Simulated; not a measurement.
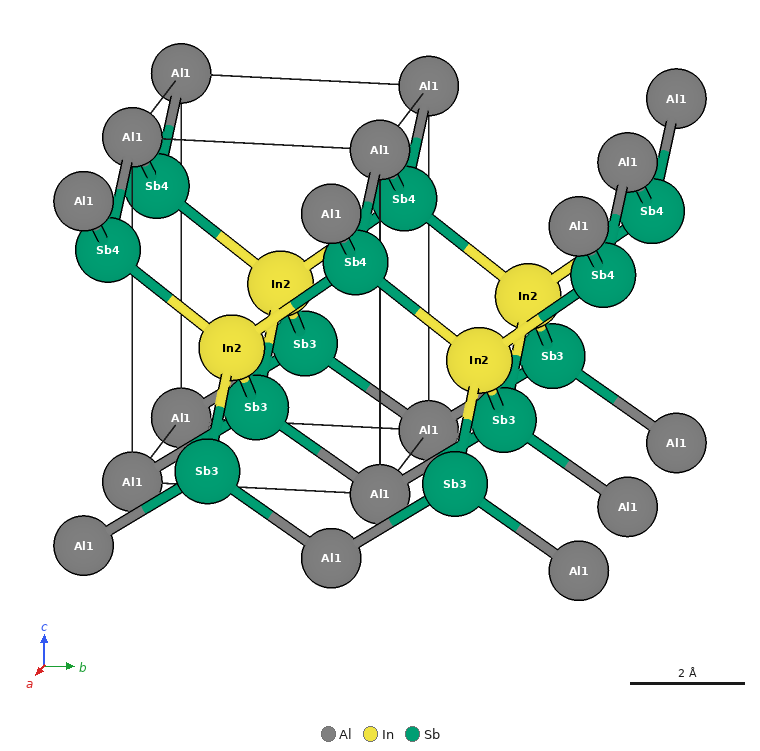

Fig. 1: The structure (ball-and-stick view of the cell of the calculation, repeated 2 × 2 × 1, seen slightly off an axis; atoms are numbered from 1 in the order of the input). Near neighbours in the crystal (not all of them lie inside the picture): Al has 4 Sb at 2.66 Å; In has 4 Sb at 2.78 Å; Sb has 2 Al at 2.66 Å and 2 In at 2.78 Å.

# AlInSb$_{2}$: single-point calculation

System: AlInSb$_{2}$ (P-4m2, 4 atoms in the cell).
Method: DFT LDA, scalar-relativistic, plane waves, PAW, no spin polarisation.

The structure derives from a Materials Project entry. Figures and captions count atoms from 1; the log counts them from 0 in places.

### The input
```yaml
crystal:
  lattice:
    - [4.4375919547, 0.0, 0.0]
    - [0.0, 4.4375919547, 0.0]
    - [0.0, 0.0, 6.2673789797]
  atoms:
    - { symbol: Al, position: [0.0, 0.0, 0.0] }
    - { symbol: In, position: [0.5, 0.5, 0.5] }
    - { symbol: Sb, position: [0.0, 0.5, 0.2339661693] }
    - { symbol: Sb, position: [0.5, 0.0, 0.7660338307] }
basis:
  ecutwfc: 420
kpoints:
  mp_grid: { grid: [8, 8, 6] }
hamiltonian:
  xc: lda
  pseudopotentials: { kind: paw }
scf:
  occupations: { method: gaussian, width: 0.05 }
output:
  forces: true
  stress: true
  eigenvalues: true
  write_density: true
  write_potential: true
  elf: true
  volumetric_format: npy
```

Machine: 1 thread of Arm Neoverse N1, 98 GiB of memory available, shared host.

Run as:
```bash
dft run input.yaml --threads 1 --pin off --max-ram 2048MiB --backend cpu --events-out ev --progress --plain --runs-dir out
```

### Output
```
Engine: dft, aarch64-unknown-linux-gnu
Pseudopotentials: kind: paw
Pseudopotential: Al, paw, valence charge 3, recommended cutoff 420 eV (normal), Al.paw
Pseudopotential: In, paw, valence charge 13, recommended cutoff 420 eV (normal), In.paw
Pseudopotential: Sb, paw, valence charge 15, recommended cutoff 420 eV (normal), Sb.paw
Functional definition: SPW92
  exchange = slater_x
  correlation = pw_c
Crystal: 4 atoms, lattice volume = 123.419 Å³
Basis set: ecut = 420 eV, 2429 PW (Γ)
Bands: 28, of which v1, the nominal top of the filled ones, is band 23 counted from 1 (22 counted from 0)
Symmetry: 8 space group operations
Space group: P-4m2 (ITA 115), of the structure as read, at distance tolerance 5.0e-5 Å
k-points: 60 of 384 (time reversal used)
Non-local potential: Al, projectors of the file, l = 0: 2, l = 1: 2, l = 2: 1
Non-local potential: In, projectors of the file, l = 0: 2, l = 1: 2, l = 2: 2, l = 3: 2
Non-local potential: Sb, projectors of the file, l = 0: 2, l = 1: 2, l = 2: 2, l = 3: 2
PAW form: soft (Blöchl's): semilocal exchange-correlation on the pseudo side does not see the compensation charge
PAW frozen core: Al, regenerated for the run's functional, and the local potential with it (the file was generated under x = pbe(κ = 0.804, μ = 0.2195149727645171), c = pbe(β = 0.06672455060314922))
PAW frozen core: In, regenerated for the run's functional, and the local potential with it (the file was generated under x = pbe(κ = 0.804, μ = 0.2195149727645171), c = pbe(β = 0.06672455060314922))
PAW frozen core: Sb, regenerated for the run's functional, and the local potential with it (the file was generated under x = pbe(κ = 0.804, μ = 0.2195149727645171), c = pbe(β = 0.06672455060314922))
PAW one-centre angular grid: Al, 110 points (default); XC on 64 Gauss nodes
PAW one-centre angular grid: In, 590 points (default); XC on 64 Gauss nodes
PAW one-centre angular grid: Sb, 590 points (default); XC on 64 Gauss nodes
Initial density: superposition of atomic densities (neutral atoms: chi_scale 0, normalization atom), corrected by the library's trained network
Initial wavefunctions: pseudopotential atomic-orbital guess
Functional: x = slater, c = lda
SCF iter   1: F=—  HF=-18642.137914 eV  |F-HF|=—  |Δ(HF+E_count)|=         —  Δρ=6.32e-3  dr2=3.12e-2  ethr=1.77e-3  ⟨swp⟩=7.3  Hψ=8588  notcnv=0
preconditioner: auto → Resta (q_TF=auto, 2.314 Å⁻¹)  ε∞=3.2  [insulator: Δε(μ)=0.534 eV  Ē_g=11.393 eV  σ=0.050 eV  W_gap=1.00  n_scr=28 (ndim 8)  ℏωp=17.0 eV  f_vac=0.050  D(μ)=0.00/eV (n_scr^D=0)  ε∞_Penn≈3.2]
SCF iter   2: F=—  HF=-18642.128660 eV  |F-HF|=—  |Δ(HF+E_count)|=   9.25e-3  Δρ=2.91e-3  dr2=6.64e-3  ethr=6.79e-5  ⟨swp⟩=2.4  Hψ=3204  notcnv=0  defer=6
SCF iter   3: F=—  HF=-18642.127306 eV  |F-HF|=—  |Δ(HF+E_count)|=   1.35e-3  Δρ=4.25e-4  dr2=2.45e-4  ethr=1.44e-5  ⟨swp⟩=3.0  Hψ=3004  notcnv=0  defer=6
SCF iter   4: F=—  HF=-18642.127323 eV  |F-HF|=—  |Δ(HF+E_count)|=   1.68e-5  Δρ=1.47e-4  dr2=3.74e-5  ethr=5.32e-7  ⟨swp⟩=2.0  Hψ=2988  notcnv=0  defer=6
SCF iter   5: F=—  HF=-18642.127320 eV  |F-HF|=—  |Δ(HF+E_count)|=   3.04e-6  Δρ=3.82e-5  dr2=3.09e-6  ethr=8.14e-8  ⟨swp⟩=2.0  Hψ=3000  notcnv=0  defer=6
SCF iter   6: F=—  HF=-18642.127321 eV  |F-HF|=—  |Δ(HF+E_count)|=   1.29e-6  Δρ=9.89e-6  dr2=1.53e-7  ethr=6.72e-9  ⟨swp⟩=2.0  Hψ=2095  notcnv=0  defer=6
SCF iter   7: F=-18642.127321 eV  HF=-18642.127321 eV  |F-HF|=1.86e-8  |Δ(HF+E_count)|=   6.84e-9  Δρ=3.13e-6  dr2=2.46e-8  ethr=2.17e-10  ⟨swp⟩=14.2  Hψ=13495  notcnv=0
SCF 1 converged in 7 iterations: F = -18642.127321 eV  dr2 = 2.46e-8
  greatest PAW one-centre occupation: 0.998 electrons in one spin orbital (limit 2), on the Sb atom at site 3 (counted from 0), in its partial waves of l = 2
```

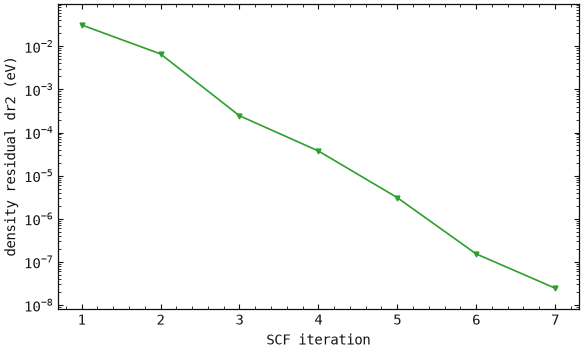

Fig. 2: Convergence of the self-consistent field: density residual dr2 against the SCF iteration. The residual falls at every step.

```
SCF converged after 7 iterations
Free energy (F): -18642.127321 eV
Harris-Foulkes:  -18642.127321 eV  (|F-HF|=1.86e-8)
Internal energy: -18642.127321 eV  (E = F + TS)
E sigma→0 (E₀):  -18642.127321 eV
Fermi energy:    7.084314 eV
--- Per-component energies (eV) ---
  E_band       = -470.850953
  E_kinetic    = 685.065132
  E_local      = -5241.008944  (includes V_loc(G=0)·N_el)
  E_nonlocal   = 1116.104506
  E_hartree    = 2298.837941
  E_xc         = -528.249713
  E_vxc        = -324.730417  (∫ρ·V_xc dr)
  E_paw        = -13315.177914  (= ΣΔE_a)
  E_vpaw       = -1303.963057  (= ΣTr[D̂ρ^β])
  E_aug_tail   = 0.000018  (compensation charges beyond the density's cutoff)
  E_ewald      = -3659.156246
  E_core_change = 1.457900  (= ΣΔE_core)
  E_smearing   = -0.000000  (= −TS)
  E_closure    = 0.000000  (closes the sum)
  Σ components = -18642.127321   (vs F -18642.127321, Δ=0.00e0)
--- Forces (eV/Å), atoms counted from 1 ---
  atom   1  Al    -0.00000000     0.00000000     0.00000000
  atom   2  In    -0.00000000     0.00000000     0.00000000
  atom   3  Sb     0.00000000    -0.00000000    -0.00016848
  atom   4  Sb     0.00000000    -0.00000000     0.00016848
  max |Σ_I F_I| component: 1.18e-16 eV/Å
--- Stress (GPa, compression-positive) ---
       -0.003852       0.000000       0.000000
        0.000000      -0.003852       0.000000
        0.000000       0.000000      -0.002616
  P = ⅓ Tr σ = -0.0034 GPa (-0.034 kbar)
--- Band table (eV; the first three rows and the last of 60) ---
  k-point 0: bands = ["-21.5563", "-21.5563", "-21.5530", "-21.5505", "-21.5381", "-21.5381", "-21.5274", "-21.5264", "-21.5260", "-21.5237", "-7.6926", "-7.6187", "-7.6187", "-7.5613", "-7.5461", "-4.1096", "-2.0819", "0.9653", "4.4550", "4.4550", "6.6155", "6.8127", "6.8127", "7.3527", "8.0709", "8.1288", "9.8343", "9.8343"]
  k-point 1: bands = ["-21.5563", "-21.5563", "-21.5528", "-21.5506", "-21.5381", "-21.5381", "-21.5274", "-21.5263", "-21.5261", "-21.5239", "-7.6931", "-7.6189", "-7.6189", "-7.5609", "-7.5461", "-4.0226", "-2.3306", "1.3254", "4.5481", "4.5481", "5.6950", "6.5265", "6.5265", "7.8192", "8.2034", "8.6422", "9.5937", "10.2371"]
  k-point 2: bands = ["-21.5562", "-21.5562", "-21.5524", "-21.5511", "-21.5382", "-21.5382", "-21.5272", "-21.5262", "-21.5258", "-21.5243", "-7.6942", "-7.6191", "-7.6191", "-7.5602", "-7.5461", "-3.7667", "-2.8445", "2.1614", "4.5029", "4.8120", "4.8120", "5.9627", "5.9627", "7.9752", "8.5716", "9.2307", "9.5582", "11.1525"]
  k-point 59: bands = ["-21.5578", "-21.5559", "-21.5470", "-21.5470", "-21.5416", "-21.5376", "-21.5267", "-21.5267", "-21.5238", "-21.5238", "-7.6766", "-7.6766", "-7.5858", "-7.5690", "-7.5480", "-2.0514", "-2.0514", "1.0684", "1.2312", "3.6298", "3.8619", "3.9813", "3.9813", "10.6324", "10.7560", "10.7560", "10.9475", "11.1815"]
```

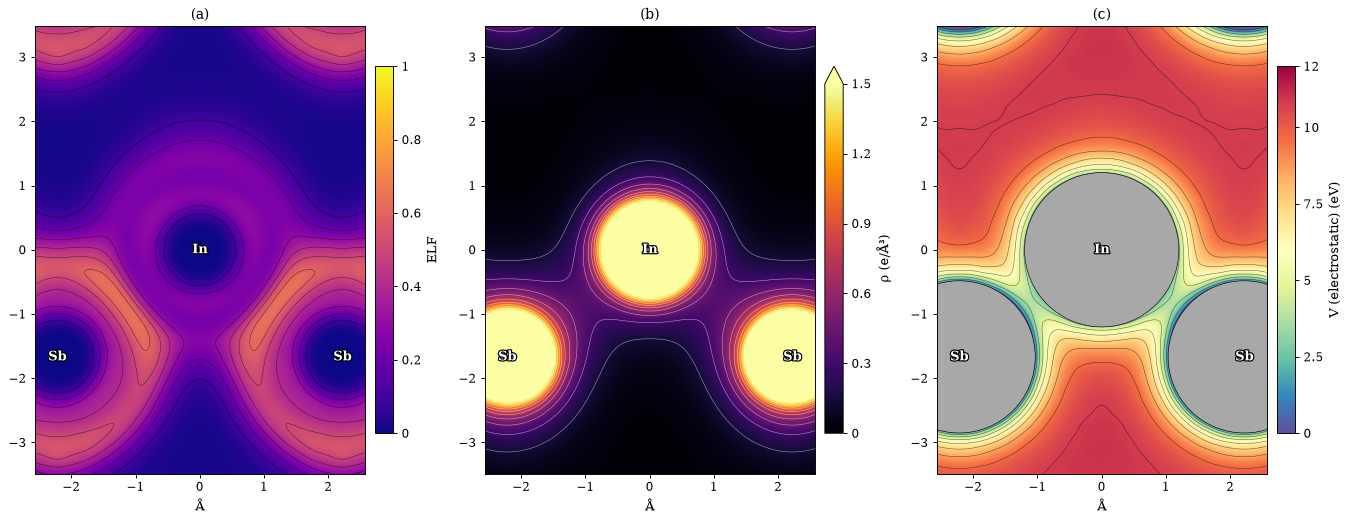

Fig. 3: (a) ELF; (b) valence pseudo-density; (c) electrostatic potential (local pseudopotential plus Hartree) felt by an electron on the (010) plane of the conventional cell. Grey discs, where drawn, cover atomic cores. Atoms in the plane: In and Sb. In–Sb (2.78 Å): ρ is about 0.38 e/Å³ halfway; the ELF peaks at about 0.65 between the atoms. Away from the nuclei the density in this plane falls to 0.01 e/Å³ at its lowest. Outside the cores the potential energy rises away from the atoms and is highest about 2.6 Å from the nearest atoms; outside the discs it spans about 10 eV, and its zero is arbitrary. The fields are those of the smooth PAW valence density.

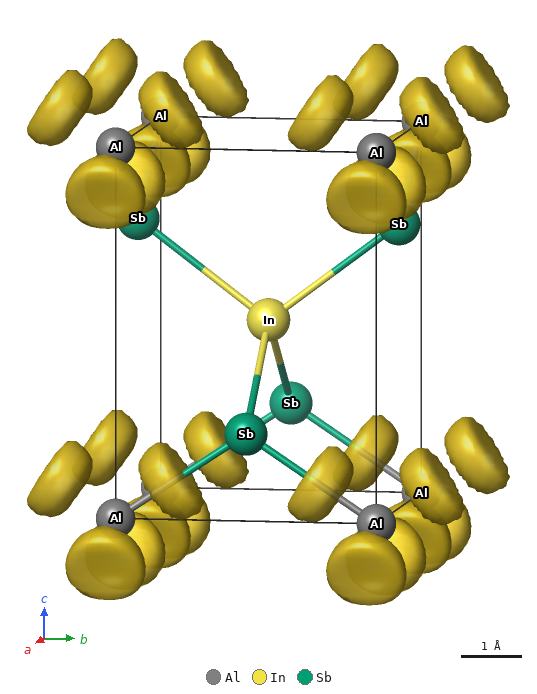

Fig. 4: Isosurface of the ELF at 0.75 (yellow), seen at an oblique angle. Only the valence region is drawn (cores and ρ < 0.01 e/Å³ removed). Sticks mark near contacts. The outline is the cell set on symmetry axes. The ELF exceeds this value in four regions between bonded Al–Sb atoms (shared pairs), counted in one cell of 4 atoms.  Values along the shortest contacts: Al–Sb (2.66 Å): the ELF peaks at about 0.90 between the atoms, which marks localised, shared-pair bonding. In–Sb (2.78 Å): the ELF peaks at about 0.65 between the atoms.

### Summary

| quantity | value |
| --- | --- |
| outcome | converged |
| space group (tolerance 0.01 Å) | P-4m2 (115) |
| electrons treated | 46 |
| free energy | −18642.1273 eV |
| Fermi energy | 7.084 eV |
| gap on the k-point mesh | 0.54 eV |
| pressure | 0.00 GPa |
| largest force (length of the vector) | under 0.001 eV/Å |
| wall time | 47 s |
| peak memory | 0.42 GiB |
